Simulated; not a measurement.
# H_i (bond centre, by F) in LiTaF6 (R-3), charge +1, part 2 of 2

How does the lattice of LiTaF6 (R-3) respond to H_i (bond centre, by F) at charge +1, and which states lie at the filling edge? The model is a cell of 64 host atoms with 1 H put in.

Plane-wave PAW DFT, PBEsol; relaxation and single points of a defect supercell at fixed charge in a uniform background.

So far: Starting point; Relaxing the atoms, PBEsol.

### Step 2. Relaxing the atoms, PBEsol (continued)

Level of this step: plane-wave PAW DFT, PBEsol; relaxation of all atoms of a defect supercell at fixed charge in a uniform background.

The steps of the relaxation (22 of 27):

```
step  energy less that of the first step (eV)  largest force component (eV/Å)
   1                                   0.0000                         28.9217
   2                                  -9.5232                          9.8717
   3                                 -12.9151                          4.6507
   5                                 -14.7195                          1.8536
   6                                 -15.0537                          1.2270
   7                                 -15.2332                          0.8272
   8                                 -15.3639                          0.5968
  10                                 -15.6402                          0.6096
  11                                 -15.7933                          0.4556
  12                                 -15.8449                          0.3880
  13                                 -15.8647                          0.2688
  15                                 -15.8994                          0.0990
  16                                 -15.9013                          0.0468
  17                                 -15.9038                          0.1449
  18                                 -15.9081                          0.0480
  20                                 -15.9123                          0.0639
  21                                 -15.9135                          0.0337
  22                                 -15.9144                          0.0364
  23                                 -15.9151                          0.0349
  25                                 -15.9162                          0.0438
  26                                 -15.9164                          0.0206
  27                                 -15.9165                          0.0071
```

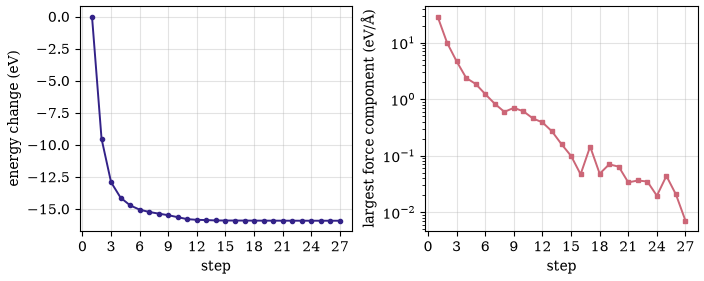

Energy and largest force along the relaxation.

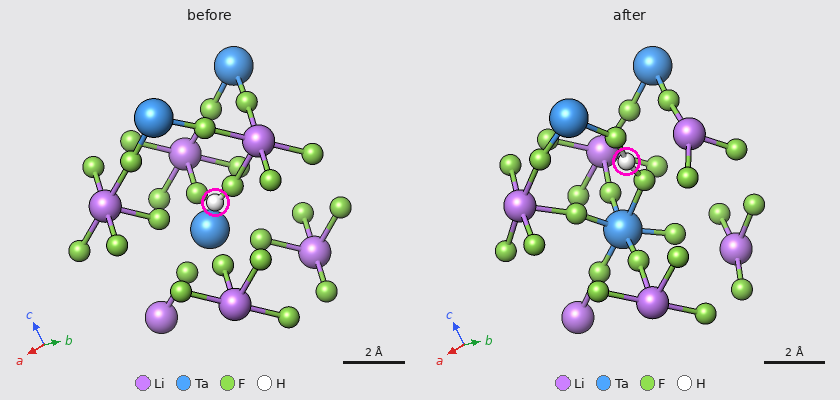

Before and after: the atoms that start within 5 Å of the centre. H65, which moves most, is ringed if it is among them.

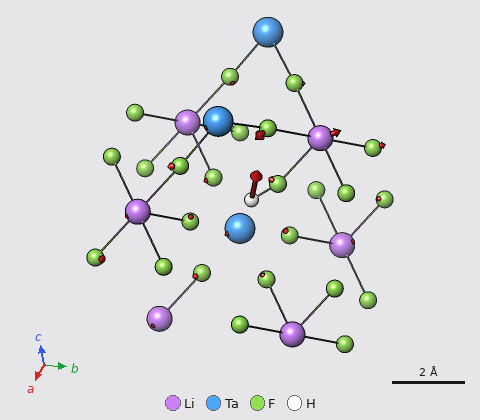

Displacements in the relaxation from the typed sites near the centre, scaled, the mean shift taken out; the longest in the cell stands for 1.86 Å.

The atoms that moved most (Å, from the sites as typed, ahead of the random displacement, the mean shift of all atoms taken out):

```
atom      dx      dy      dz  length
 H65  -0.408  -0.964   1.541   1.863
 F27   0.384   0.174  -0.390   0.574
Li25  -0.476   0.012   0.028   0.477
 F23  -0.179   0.241  -0.367   0.474
 F39  -0.268   0.092  -0.234   0.368
 F22  -0.267  -0.115   0.168   0.336
 F43   0.237   0.127  -0.185   0.326
 F47  -0.205   0.137  -0.206   0.322
```

The largest force component ends at 0.0071 eV/Å, within the tolerance of 0.01 eV/Å. The energy fell by 15.92 eV, counted from the randomly displaced start.

Neighbours of H65 at the end:

| atom | distance (Å) |
| --- | --- |
| F31 | 1.118 |
| F27 | 1.176 |
| Li25 | 2.324 |
| F46 | 2.556 |
| F32 | 2.740 |
| F29 | 2.745 |
| Ta58 | 2.881 |
| F44 | 3.076 |
| Ta50 | 3.090 |

Among the atoms that came to bonding distance: F27–H65 1.18 Å (from 3.51).

### Step 3. Single point on the relaxed structure

This run also reports how far each state near the gap is spread.

File qp1.point/input.yaml:

```yaml
crystal:
  checkpoint: "../qp1.relax_smeared.run"
  host: checkpoint
total_charge: 1
basis:
  ecutwfc: 420
  xc_grid: 2
hamiltonian:
  xc: pbesol
kpoints:
  mp_grid: { grid: [1, 1, 1] }
scf:
  occupations: { method: fermi_dirac, width: 0.01 }
  max_iter: 60
output:
  forces: true
  eigenvalues: true
  charged_corrections:
    epsilon: 2.05
    static_epsilon: 6.02
    defect_position: [0.438652, 0.534757, 0.587582]
  eigenstates: { localisation: true }
  populations: true
  band_densities: [{ bands: [v1, v1] }, { bands: [c1, c1] }]
  write_density: true
  write_potential: true
  volumetric_format: npy
checkpoint:
  read: "../qp1.relax_smeared.run"
  write: "../qp1.point.run"
  compress: false
  write_wavefunctions: false
  write_every: 100000
```

Command:

```bash
$ dft run input.yaml --threads 4 --pin off --max-ram 7536MiB --backend cpu --events-out ev --progress --plain --runs-dir out
```

Numbers of over 12 decimals in the logs are rounded to 6 here.

The log of the run:

```text
[...]
crystal.checkpoint: the structure is that of <dir>, a `relax` run, at its step 27: its result, under pbesol at a charge of 1 e; 65 atoms read, 0 with a starting moment; crystal.structure_sha256 for this input is
[...]
Crystal: 65 atoms, lattice volume = 974.976 Å³
Basis set: ecut = 420 eV, 19063 PW (Γ), exchange–correlation on 150×150×150 points (8 copies of the dense FFT grid, shifted against one another)
Bands: 297, of which v1, the nominal top of the filled ones, is band 232 counted from 1 (231 counted from 0)
Symmetry: 1 space group operations
[...]
k-points: 1
[...]
Stability of the state it starts from, as read at its close in the unpolarized treatment: not read negative (Ritz values of 1 − χ₀K, real part plus size of imaginary part, from 1.0 to 1.2, by its mixing steps under no symmetry)
[...]
SCF iter   1: F=—  HF=-118589.187694 eV  |F-HF|=—  |Δ(HF+E_count)|=         —  Δρ=1.22e-6  dr2=1.61e-8  ethr=1.10e-11  ⟨swp⟩=5.0  Hψ=751  notcnv=0
[...]
SCF iter   2: F=-118589.187694 eV  HF=-118589.187694 eV  |F-HF|=4.37e-10  |Δ(HF+E_count)|=  3.64e-10  Δρ=5.03e-7  dr2=5.73e-9  ethr=3.48e-12  ⟨swp⟩=8.0  Hψ=1551  notcnv=0
SCF 1 converged in 2 iterations: F = -118589.187694 eV  dr2 = 5.73e-9
[...]
SCF converged after 2 iterations
Free energy (F): -118589.187694 eV
[...]
Internal energy: -118589.187694 eV  (E = F + TS)
E sigma→0 (E₀):  -118589.187694 eV
Fermi energy:    2.122151 eV
[...]
--- Forces (eV/Å), atoms counted from 1 ---
  atom   1  Li    -0.00024252     0.00097606     0.00055000
  atom   2  Ta    -0.00008117    -0.00013000     0.00013523
  [... 10 atoms left out ...]
  atom  13  F     -0.00023027    -0.00210892    -0.00014091
  [... 5 atoms left out ...]
  atom  19  F      0.00103076    -0.00044782     0.00096104
  [... 5 atoms left out ...]
  atom  25  Li    -0.00002403    -0.00477243     0.00091247
  [... 1 atom left out ...]
  atom  27  F      0.00219172     0.00154554     0.00053405
  [... 3 atoms left out ...]
  atom  31  F     -0.00399219     0.00008934    -0.00052038
  [... 4 atoms left out ...]
  atom  36  F     -0.00027902    -0.00055916     0.00071252
  [... 9 atoms left out ...]
  atom  46  F      0.00020215     0.00073963    -0.00066517
  [... 9 atoms left out ...]
  atom  56  F     -0.00078951     0.00092772     0.00171748
  [... 1 atom left out ...]
  atom  58  Ta     0.00449508     0.00449253    -0.00706295
  [... 6 atoms left out ...]
  atom  65  H     -0.00222846    -0.00339236     0.00378164
  max |Σ_I F_I| component: 1.04e-5 eV/Å
--- Charged-cell corrections in eV (Makov–Payne, q = +1.000 e, ε = 2.050 of the electrons, 6.020 with the ions) ---
[...]
E_corr1          = +1.023001  (monopole, q²α_M/2εL)
  F Makov-Payne    = n/a  (the rows are of the electrons' constant alone; dft place-levels tells what screens the charge)
[...]
--- Band table (eV) ---
[...]
--- Löwdin populations: 65 sites ---
  site symbol       q [e]
     0     Li      2.2385
     1     Ta     10.9044
  [... 10 atoms left out ...]
    12      F      7.4043
  [... 5 atoms left out ...]
    18      F      7.3893
  [... 5 atoms left out ...]
    24     Li      2.2172
  [... 1 atom left out ...]
    26      F      7.4142
  [... 3 atoms left out ...]
    30      F      7.4024
  [... 4 atoms left out ...]
    35      F      7.3686
  [... 9 atoms left out ...]
    45      F      7.4208
  [... 9 atoms left out ...]
    55      F      7.4043
  [... 1 atom left out ...]
    57     Ta     10.9013
  [... 6 atoms left out ...]
    64      H      0.5446
  spilling = 0.003786 (of n_electrons = 464.000000)
--- Band densities, each state counted as filled ---
  window                                       electrons  max residual (eV)  cut levels
  bands: [v1, v1]                               2.000000             3.3e-9           0
  bands: [c1, c1]                               2.000000             2.3e-5           0
```

It took 11 s on 4 threads of Arm Neoverse N1, shared host; peak memory 1.1 GiB; 41 s of CPU time.

From eigenstates.tsv, first k-point; energies on the run's zero. The participation number counts the atoms that a state is spread over, of 65; bands count from 0.

| spin | band | energy (eV) | occupation | participation | largest share on | share |
| --- | --- | --- | --- | --- | --- | --- |
| both | 226 | -0.959 | 2.00 | 15.6 | F11 | 0.09 |
| both | 227 | -0.952 | 2.00 | 19.9 | F40 | 0.09 |
| both | 228 | -0.929 | 2.00 | 19.4 | F40 | 0.08 |
| both | 229 | -0.848 | 2.00 | 13.4 | F45 | 0.10 |
| both | 230 | -0.827 | 2.00 | 14.1 | F45 | 0.09 |
| both | 231 | -0.708 | 2.00 | 16.0 | F4 | 0.07 |
| both | 232 | 4.958 | 0.00 | 4.3 | Ta58 | 0.42 |
| both | 233 | 4.961 | 0.00 | 2.7 | Ta58 | 0.59 |
| both | 234 | 5.088 | 0.00 | 2.7 | Ta50 | 0.59 |
| both | 235 | 5.093 | 0.00 | 4.3 | Ta50 | 0.42 |
| both | 236 | 5.228 | 0.00 | 2.7 | Ta58 | 0.59 |

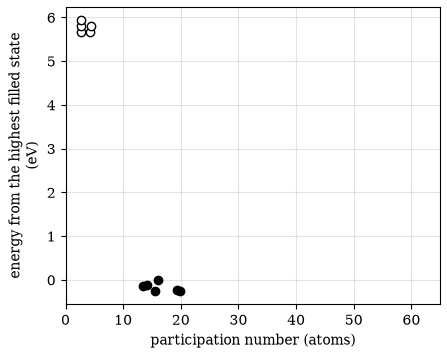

States next to the filling edge at the first k-point: energy against spread. Filled marks are occupied, open marks empty.

Under PBEsol at the zone centre alone, the highest filled state is spread over 16 of 65 atoms, and the lowest empty one, 5.67 eV above it, is spread over 4 of 65 atoms.

Löwdin populations of the atoms near the centre, and their excess over far atoms of the same element, which can also hold differences between inequivalent host sites (the log counts sites from 0):

```csv
atom,distance from the centre (Å),electrons,excess
F31,0.99,7.402,-0.026
Ta58,1.12,10.901,-0.006
H65,1.87,0.545,-
F13,1.99,7.404,-0.024
F46,2.00,7.421,-0.008
F19,2.13,7.389,-0.039
F56,2.27,7.404,-0.024
F36,2.96,7.369,-0.060
```

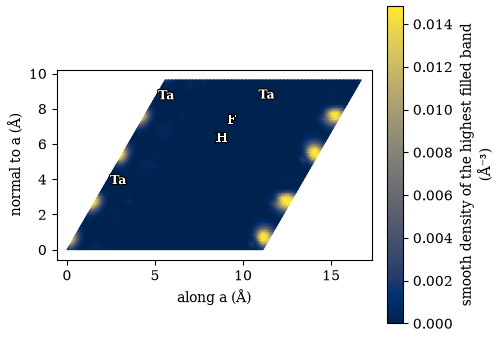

Smooth density of the highest filled band in the ac plane at fractional y = 0.535, through the centre, with atoms of Ta and F and H within 0.45 Å of it.

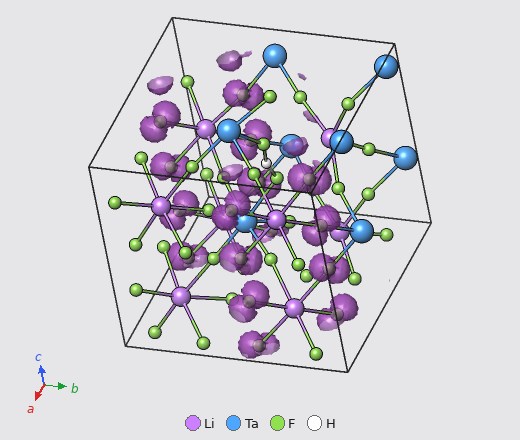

Surface of smooth density of the highest filled band = 0.031 Å⁻³, which holds about 70 % of the integral of its size. Bonds to atoms that aren't drawn are left out.

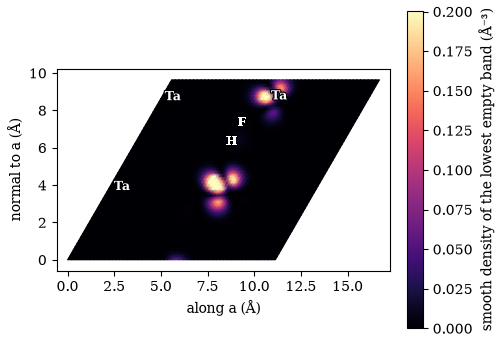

Smooth density of the lowest empty band in the ac plane at fractional y = 0.535, through the centre, with atoms of Ta and F and H within 0.45 Å of it.

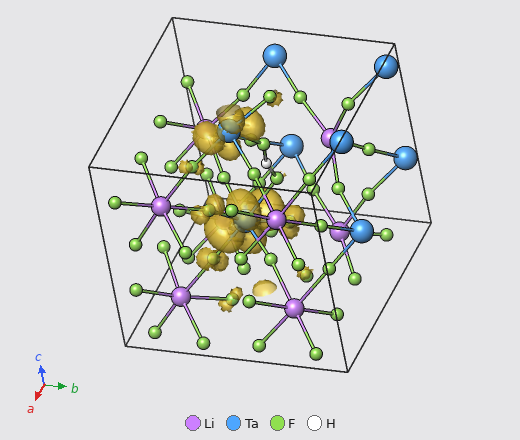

Surface of smooth density of the lowest empty band = 0.052 Å⁻³, which holds about 70 % of the integral of its size. Bonds to atoms that aren't drawn are left out.

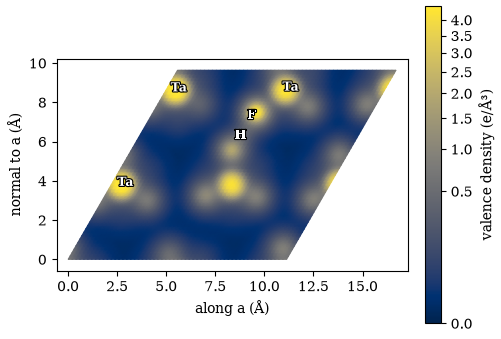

Valence density in the ac plane at fractional y = 0.535, through the centre, with atoms of Ta and F and H within 0.45 Å of it. It is the smooth field of the valence electrons, not physical close to the nuclei. The colour scale is stretched toward low values.

### Step 4. Outcome

* charge: +1
* total moment: none, the run has no spin polarisation
* energy gained in the first finished relaxation of this state as set up: 15.92 eV, from the start as set up
* largest displacement from the places given at the start: 1.86 Å
* neighbours of H65: F 1.12, F 1.18, Li 2.32, F 2.56, F 2.74, F 2.75 Å
* highest filled state at the first k-point: spread over 16 of 65 atoms
* lowest empty state at the first k-point: 5.67 eV above it, spread over 4 of 65 atoms

What this shows: At charge +1 the cell relaxes by 15.92 eV from its start (a figure that depends in part on that start) in its first finished relaxation; after the last one (PBEsol) atoms stand up to 1.86 Å from the places given at the start; at the first k-point the highest filled state is spread over 16 of 65 atoms and the lowest empty one lies 5.67 eV above it. The energy fell by 15.917 eV from the randomly displaced start; against the sites as typed, H65 ends farthest off, by 1.86 Å, once the mean shift is taken out. H65 ends 1.87 Å from where it was put, so the defect's name tells the start alone. Limits: sampling at the zone centre alone can move energies of charged and open-shell states by tenths of an eV or more in cells of this size; PBEsol makes the gap too small and tends to spread out bound carriers; spin–orbit coupling, which can matter with heavy atoms, is left out.

[Logs are printed without paths, hosts, clocks, repeated set-up lines and the standing remarks that a program may print on its own settings, such as how far it seeks lower states.]

[Hosts, paths, dates, database ids (printed as entryN), source tags and the programs' standing remarks are cut or masked in the printed files.]

[A defect's name tells the site on which it was built; relaxed atoms can leave that site.]

[For some hosts the program warned that the k-mesh of the response run may be too coarse for force constants and the static dielectric constant; such warnings are not shown here.]
